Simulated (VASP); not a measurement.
ELF calculation of Si

- system: Si (4 atoms in the cell)
- method: Kohn-Sham DFT of a periodic cell, revPBE with D2, VASP PAW PBE potentials, materialsproject, no spin polarisation (VASP 6.6.1)

The structure derives from a Materials Project entry.

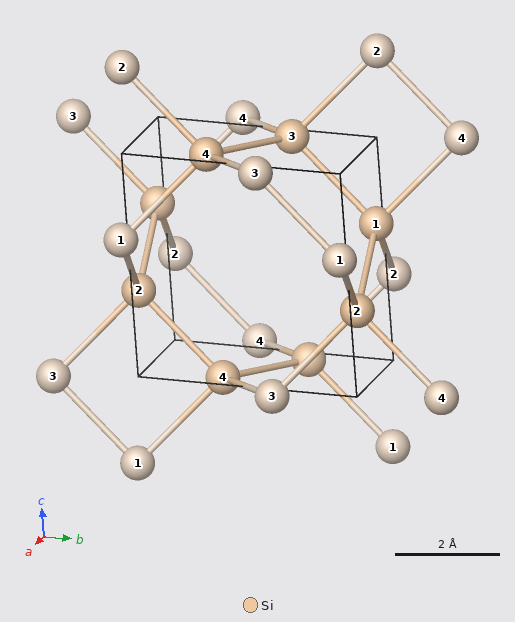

Fig. 1: The input geometry (ball-and-stick view of the reduced cell, seen slightly off an axis; neighbours outside the cell are drawn fainter; atoms are numbered from 1 in the order of the input). Near neighbours in the crystal (not all of them lie inside the picture): Si has 4 Si at 2.32 to 2.40 Å.

## Key numbers

```tsv
quantity	value
outcome	converged
space group (tolerance 0.01 Å)	P-1 (2)
electrons treated	16
free energy	−21.4774 eV
dispersion energy	−1.3136 eV
Fermi energy of the self-consistent step	5.413 eV
gap on the k-point mesh	1.24 eV
pressure	−0.96 GPa
largest force (length of the vector)	0.525 eV/Å
hardware	1 thread of Intel Xeon (Granite Rapids), 120 GiB of memory available, shared host
wall time	13 s
peak memory	0.22 GiB
```

## Notes

Settings chosen away from the usual ones: LREAL set to Auto; k set to [3, 3, 3]. The settings depart from the standard set-up of this series, which can bear on the numbers.

## INCAR
```
SYSTEM = Si
PREC = Accurate
ENCUT = 520
EDIFF = 1E-7
ISMEAR = 0
SIGMA = 0.1
LREAL = Auto
LASPH = .TRUE.
NELM = 60
ALGO = Normal
ISIF = 2
LWAVE = .FALSE.
LCHARG = .TRUE.
GGA = RE
IVDW = 1
LELF = .TRUE.
```

## KPOINTS
```
Automatic mesh
0
G
  3 3 3
  0 0 0
```

## POSCAR
```
Si
1.0
   -3.3018240000      3.3418880000      1.8482850000
    3.3161900000     -3.4258320000      2.0183450000
    3.2433010000      3.3673090000     -1.9934940000
Si
4
Cartesian
   -2.1185160817      2.1318124902      1.8786919083
    2.1328820817     -2.2157564902      1.9879380917
    2.0952870306      2.0942174391      1.8946561380
    1.1623799694      1.1891475609     -0.0215201380
```

Launch command:
```bash
cat potpaw_PBE.64/Si/POTCAR > POTCAR
mpirun -np 1 vasp_std > vasp.out
```

## OSZICAR
```
N       E                     dE             d eps       ncg     rms          rms(c)
DAV:   1     0.300393012750E+02    0.30039E+02   -0.59808E+03   336   0.107E+03
DAV:   2    -0.182018384996E+02   -0.48241E+02   -0.43546E+02   432   0.137E+02
DAV:   3    -0.205230187568E+02   -0.23212E+01   -0.22820E+01   444   0.290E+01
DAV:   4    -0.205677554906E+02   -0.44737E-01   -0.44676E-01   428   0.500E+00
DAV:   5    -0.205688172469E+02   -0.10618E-02   -0.10616E-02   452   0.722E-01    0.786E+00
DAV:   6    -0.202704407048E+02    0.29838E+00   -0.20603E-01   392   0.258E+00    0.478E+00
DAV:   7    -0.201555369662E+02    0.11490E+00   -0.34433E-01   380   0.346E+00    0.378E-01
DAV:   8    -0.201610522247E+02   -0.55153E-02   -0.30115E-02   368   0.120E+00    0.198E-01
DAV:   9    -0.201630576663E+02   -0.20054E-02   -0.30659E-03   404   0.395E-01    0.109E-01
DAV:  10    -0.201635707069E+02   -0.51304E-03   -0.62798E-04   396   0.159E-01    0.458E-02
DAV:  11    -0.201637211224E+02   -0.15042E-03   -0.27928E-04   368   0.113E-01    0.121E-02
DAV:  12    -0.201637257533E+02   -0.46309E-05   -0.66049E-06   448   0.181E-02    0.589E-03
DAV:  13    -0.201637281981E+02   -0.24448E-05   -0.61879E-06   368   0.168E-02    0.336E-03
DAV:  14    -0.201637282185E+02   -0.20441E-07   -0.12771E-07   364   0.277E-03
   1 F= -.21477363E+02 E0= -.21477363E+02  d E =-.199462E-10
```

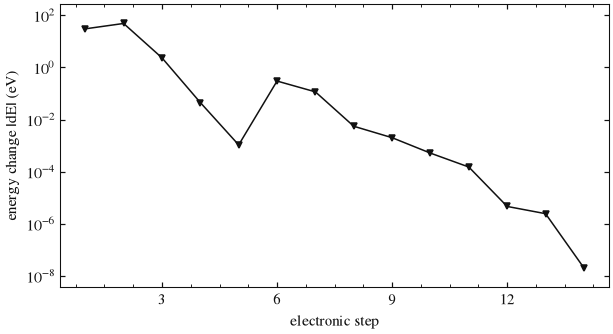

Fig. 2: Convergence of the self-consistent field: energy change |dE| against the electronic step. It takes 14 electronic steps. The density is held fixed in the first few steps, and dE rises again when its update begins.

## Parts of OUTCAR
```
SYSTEM = Si
   PREC = Accurate
   ENCUT = 520
   EDIFF = 1E-7
   ISMEAR = 0
   LREAL = Auto
   LASPH = .TRUE.
   NELM = 60
   ISIF = 2
   GGA = RE
   IVDW = 1
  IVDW =   1
  VDW_C6 =    9.230 Jnm^6/mol
  VDW_R0 =    1.716 A
  VDW_RADIUS =    50.000 A
  VDW_S6 =     1.250
  VDW_SR =     1.000
  VDW_D =    20.000

 ion  position               nearest neighbor table
   1  0.821  0.179  1.000-   2 2.32   3 2.35   2 2.40   4 2.40
   2  0.179  0.821  0.000-   1 2.32   4 2.35   1 2.40   3 2.40
   3  0.821  0.821  0.642-   4 2.32   1 2.35   4 2.37   2 2.40
   4  0.179  0.179  0.358-   3 2.32   2 2.35   3 2.37   1 2.40

  LATTYP: Found a triclinic cell.
 ALAT       =    10.5061197297
 B/A-ratio  =     1.0155787267
 C/A-ratio  =     1.0121254044
 COS(alpha) =     0.0027022119
 COS(beta)  =     0.5989290515
 COS(gamma) =     0.7992336943

  Lattice vectors:

 A1 = (  -9.8171580000,  -3.2248420000,  -1.8979870000)
 A2 = (  -9.8756810000,   3.4843550000,  -2.0431960000)
 A3 = (  -3.1991440000,  -9.9925620000,  -1.7279270000)

Analysis of symmetry for initial positions (statically):
=====================================================================
 Subroutine PRICEL returns:
 Original cell was already a primitive cell.

 Routine SETGRP: Setting up the symmetry group for a
 triclinic supercell.

 Subroutine GETGRP returns: Found  2 space group operations
 (whereof  2 operations were pure point group operations)
 out of a pool of  2 trial point group operations.

The static configuration has the point symmetry S_2 .

Analysis of symmetry for dynamics (positions and initial velocities):
=====================================================================
 Subroutine PRICEL returns:
 Original cell was already a primitive cell.

 Routine SETGRP: Setting up the symmetry group for a
 triclinic supercell.

 Subroutine GETGRP returns: Found  2 space group operations
 (whereof  2 operations were pure point group operations)
 out of a pool of  2 trial point group operations.

The dynamic configuration has the point symmetry S_2 .

 Subroutine INISYM returns: Found  2 space group operations
 (whereof  2 operations are pure point group operations),
 and found     1 'primitive' translations

----------------------------------------------------------------------------------------

                                     Primitive cell

  volume of cell :      85.0354

  direct lattice vectors                    reciprocal lattice vectors
    -3.301824000  3.341888000  1.848285000     0.000387888  0.154722638  0.261980708
     3.316190000 -3.425832000  2.018345000     0.151534263  0.006910317  0.258210157
     3.243301000  3.367309000 -1.993494000     0.153782931  0.150448877  0.002694862

  length of vectors
     5.048407132  5.177562897  5.082498363     0.304258338  0.299470984  0.215154170

  position of ions in fractional coordinates (direct lattice)
     0.821198940  0.178801060  1.000000000
     0.178801060  0.821198940  0.000000000
     0.821198940  0.821198940  0.642397880
     0.178801060  0.178801060  0.357602120

  ion indices of the primitive-cell ions
   primitive index   ion index
                 1           1
                 2           2
                 3           3
                 4           4

----------------------------------------------------------------------------------------

 KPOINTS: Automatic mesh

Automatic generation of k-mesh.
 Grid dimensions read from file:
 generate k-points for:    3    3    3

 Generating k-lattice:

  Cartesian coordinates                     Fractional coordinates (reciprocal lattice)
     0.000129296  0.051574213  0.087326903     0.333333333 -0.000000000  0.000000000
     0.050511421  0.002303439  0.086070052    -0.000000000  0.333333333  0.000000000
     0.051260977  0.050149626  0.000898287     0.000000000 -0.000000000  0.333333333

  Length of vectors
     0.101419446  0.099823661  0.071718057

  Shift w.r.t. Gamma in fractional coordinates (k-lattice)
     0.000000000  0.000000000  0.000000000

 Subroutine IBZKPT returns following result:
 ===========================================

 Found     14 irreducible k-points:

 Following reciprocal coordinates:
            Coordinates               Weight
  0.000000  0.000000  0.000000      1.000000
  0.333333  0.000000  0.000000      2.000000
  0.000000  0.333333  0.000000      2.000000
  0.333333  0.333333  0.000000      2.000000
 -0.333333  0.333333 -0.000000      2.000000
 -0.000000 -0.000000  0.333333      2.000000
  0.333333  0.000000  0.333333      2.000000
 -0.333333 -0.000000  0.333333      2.000000
 -0.000000  0.333333  0.333333      2.000000
  0.333333  0.333333  0.333333      2.000000
 -0.333333  0.333333  0.333333      2.000000
 -0.000000 -0.333333  0.333333      2.000000
  0.333333 -0.333333  0.333333      2.000000
 -0.333333 -0.333333  0.333333      2.000000
   k-points           NKPTS =     14   k-points in BZ     NKDIM =     14   number of bands    NBANDS=     12
   number of dos      NEDOS =    301   number of ions     NIONS =      4
   total plane-waves  NPLWV =  64000
   dimension x,y,z NGX =    40 NGY =   40 NGZ =   40
   dimension x,y,z NGXF=    80 NGYF=   80 NGZF=   80
   ions per type =               4
   NGX,Y,Z   is equivalent  to a cutoff of  13.17, 12.84, 13.08 a.u.
   NGXF,Y,Z  is equivalent  to a cutoff of  26.34, 25.69, 26.17 a.u.
 SYSTEM =  Si
   PREC   = accura    normal or accurate (medium, high low for compatibility)
   ISTART =      0    job   : 0-new  1-cont  2-samecut
   ICHARG =      2    charge: 1-file 2-atom 10-const
   ISPIN  =      1    spin polarized calculation?
   LNONCOLLINEAR =      F non collinear calculations
   LSORBIT =      F    spin-orbit coupling
   LASPH  =      T    aspherical Exc in radial PAW
   ENCUT  =  520.0 eV  38.22 Ry    6.18 a.u.   9.39  9.63  9.45*2*pi/ulx,y,z
   NELM   =     60;   NELMIN=  2; NELMDL= -5     # of ELM steps
   EDIFF  = 0.1E-06   stopping-criterion for ELM
   LREAL  =      T    real-space projection
   EDIFFG = 0.1E-05   stopping-criterion for IOM
   NSW    =      0    number of steps for IOM
   IBRION =     -1    ionic relax: 0-MD 1-quasi-New 2-CG
   NFREE  =      0    steps in history (QN), initial steepest desc. (CG)
   ISIF   =      2    stress and relaxation
   ISYM   =      2    0-nonsym 1-usesym 2-fastsym
   POTIM  = 0.5000    time-step for ionic-motion
   TEBEG  =    0.0;   TEEND  =   0.0 temperature during run
   PSTRESS=    0.0 pullay stress
   NELECT =      16.0000    total number of electrons
   NUPDOWN=      -1.0000    fix difference up-down
   EMIN   =  10.00;   EMAX   =-10.00  energy-range for DOS
   EFERMI =   0.00;   METHOD = LEGACY
   ISMEAR =     0;   SIGMA  =   0.10  broadening in eV -4-tet -1-fermi 0-gaus
   EFERMI_NEDOS =   21; number of points for ismear=-14 and -15
   IALGO  =     38    algorithm
   IMIX   =      4    mixing-type and parameters
     AMIX     =   0.40;   BMIX     =  1.00
     AMIX_MAG =   1.60;   BMIX_MAG =  1.00
  volume/ion in A,a.u.               =      21.26       143.46
  Fermi-wavevector in a.u.,A,eV,Ry     =   0.938098  1.772748 11.973505  0.880028
  Thomas-Fermi vector in A             =   2.065276
   LORBIT       =      0    0 simple, 1 ext, 2 COOP (PROOUT), +10 PAW based schemes
   GGA     = RE    functional components
   LHFCALC =     F    Hartree Fock is set to
   AEXX    =    0.0000 exact exchange contribution
   IVDW    =     1    specifies the selected vdW correction
   LEPSILON=     F    determine dielectric tensor
   LRPA    =     F    only Hartree local field effects (RPA)
 non-spin polarized calculation
 Gauss-broadening in eV      SIGMA  =   0.10
  energy-cutoff  :      520.00
  volume of cell :       85.04
 maximum number of plane-waves:      2305
 NGX is ok and might be reduce to    40
   NGX = 19   NGY = 19   NGZ = 19

 number of electron      16.0000000 magnetization

 Free energy of the ion-electron system (eV)
  ---------------------------------------------------
  ext. energy  EPLUGINS =         0.00000000
  ---------------------------------------------------
  free energy    TOTEN  =       -20.16372822 eV

  energy without entropy =      -20.16372822  energy(sigma->0) =      -20.16372822

 E-fermi :   5.4128     XC(G=0):  -8.9781     alpha+bet :-11.2821

 val. band max:        4.9829782429   @ k =   0.0000   0.0000   0.0000
 cond. band min:       6.2193948491   @ k =   0.3333  -0.3333   0.3333
 fundamental gap:      1.2364166062
 Fermi energy:         5.4127539675

 k-point     1 :       0.0000    0.0000    0.0000
  band No.  band energies     occupation
      1      -6.5017      2.00000
      2      -2.2234      2.00000
      3      -0.1646      2.00000
      4       0.1461      2.00000
      5       1.7945      2.00000
      6       3.8904      2.00000
      7       4.0906      2.00000
      8       4.9830      2.00000
      9       6.6548      0.00000
     10       7.1160      0.00000
     11       7.4010      0.00000
     12       7.7549      0.00000

 k-point     2 :       0.3333    0.0000    0.0000
  band No.  band energies     occupation
      1      -5.3086      2.00000
      2      -2.2180      2.00000
      3      -1.6693      2.00000
      4       0.1603      2.00000
      5       1.4014      2.00000
      6       2.0271      2.00000
      7       3.2948      2.00000
      8       3.3584      2.00000
      9       6.3310      0.00000
     10       7.2567      0.00000
     11       8.8694      0.00000
     12      10.2142      0.00000

 k-point     3 :       0.0000    0.3333    0.0000
  band No.  band energies     occupation
      1      -5.3567      2.00000
      2      -2.2314      2.00000
      3      -1.5131      2.00000
      4      -0.0427      2.00000
      5       1.4901      2.00000
      6       2.1645      2.00000
      7       3.1058      2.00000
      8       3.6468      2.00000
      9       6.6796      0.00000
     10       7.3145      0.00000
     11       8.3376      0.00000
     12       9.7251      0.00000

 k-point     4 :       0.3333    0.3333    0.0000
  band No.  band energies     occupation
      1      -4.6600      2.00000
      2      -3.4878      2.00000
      3      -1.8523      2.00000
      4       0.2642      2.00000
      5       1.2475      2.00000
      6       2.5463      2.00000
      7       3.6935      2.00000
      8       4.1759      2.00000
      9       6.8811      0.00000
     10       7.4205      0.00000
     11       8.4953      0.00000
     12       8.8642      0.00000

 k-point     5 :      -0.3333    0.3333   -0.0000
  band No.  band energies     occupation
      1      -5.9307      2.00000
      2      -3.8881      2.00000
      3       0.2107      2.00000
      4       0.4886      2.00000
      5       3.2159      2.00000
      6       3.4280      2.00000
      7       3.6424      2.00000
      8       3.8677      2.00000
      9       6.5499      0.00000
     10       7.3918      0.00000
     11       7.4873      0.00000
     12       8.5110      0.00000

 [... the levels of 8 k-points are left out ...]

 k-point    14 :      -0.3333   -0.3333    0.3333
  band No.  band energies     occupation
      1      -3.8900      2.00000
      2      -3.3827      2.00000
      3      -3.1968      2.00000
      4       0.1785      2.00000
      5       1.4649      2.00000
      6       1.7883      2.00000
      7       3.9591      2.00000
      8       4.2231      2.00000
      9       7.8540      0.00000
     10       9.7615      0.00000
     11       9.9392      0.00000
     12      10.1469      0.00000

------------------------ aborting loop because EDIFF is reached ----------------------------------------

  DFT-D2 method for vdW energy calculation

  Number of pair interactions contributing to vdW energy:   61535

  Edisp (eV):   -1.31364

  FORCE on cell =-STRESS in cart. coord.  units (eV):
  Direction    XX          YY          ZZ          XY          YZ          ZX
  --------------------------------------------------------------------------------------
  -------------------------------------------------------------------------------------
  Total       0.62720    -1.71108    -0.43851     0.35563     1.52725    -0.25688
  in kB      11.81729   -32.23904    -8.26201     6.70055    28.77541    -4.83994
  external pressure =       -9.56 kB  Pullay stress =        0.00 kB

 VOLUME and BASIS-vectors are now :
 -----------------------------------------------------------------------------
  energy-cutoff  :      520.00
  volume of cell :       85.04
      direct lattice vectors                 reciprocal lattice vectors
    -3.301824000  3.341888000  1.848285000     0.000387888  0.154722638  0.261980708
     3.316190000 -3.425832000  2.018345000     0.151534263  0.006910317  0.258210157
     3.243301000  3.367309000 -1.993494000     0.153782931  0.150448877  0.002694862

 POSITION                                       TOTAL-FORCE (eV/Angst)
 -----------------------------------------------------------------------------------
      1.12478      5.49912     -0.11480         0.356461      0.009938      0.385965
      2.13288     -2.21576      1.98794        -0.356461     -0.009938     -0.385965
      2.09529      2.09422      1.89466        -0.280262      0.086358      0.305841
      1.16238      1.18915     -0.02152         0.280262     -0.086358     -0.305841
 -----------------------------------------------------------------------------------
    total drift:                                0.000000      0.000000     -0.000000

  FREE ENERGIE OF THE ION-ELECTRON SYSTEM (eV)
  ---------------------------------------------------
  free  energy   TOTEN  =       -21.4773633348 eV

  energy  without entropy=      -21.4773633348  energy(sigma->0) =      -21.47736333
```

## CONTCAR
```
Si
   1.00000000000000
    -3.3018239999999999    3.3418880000000000    1.8482850000000000
     3.3161900000000002   -3.4258320000000002    2.0183450000000001
     3.2433010000000002    3.3673090000000001   -1.9934940000000001
  Si
     4
Direct
     0.8211989400069371    0.1788010600100662    0.9999999999983658
     0.1788010599930629    0.8211989399899338    0.0000000000016342
     0.8211989400076192    0.8211989400093529    0.6423978800062358
     0.1788010599923808    0.1788010599906471    0.3576021199937642

  0.00000000E+00  0.00000000E+00  0.00000000E+00
  0.00000000E+00  0.00000000E+00  0.00000000E+00
  0.00000000E+00  0.00000000E+00  0.00000000E+00
  0.00000000E+00  0.00000000E+00  0.00000000E+00
```
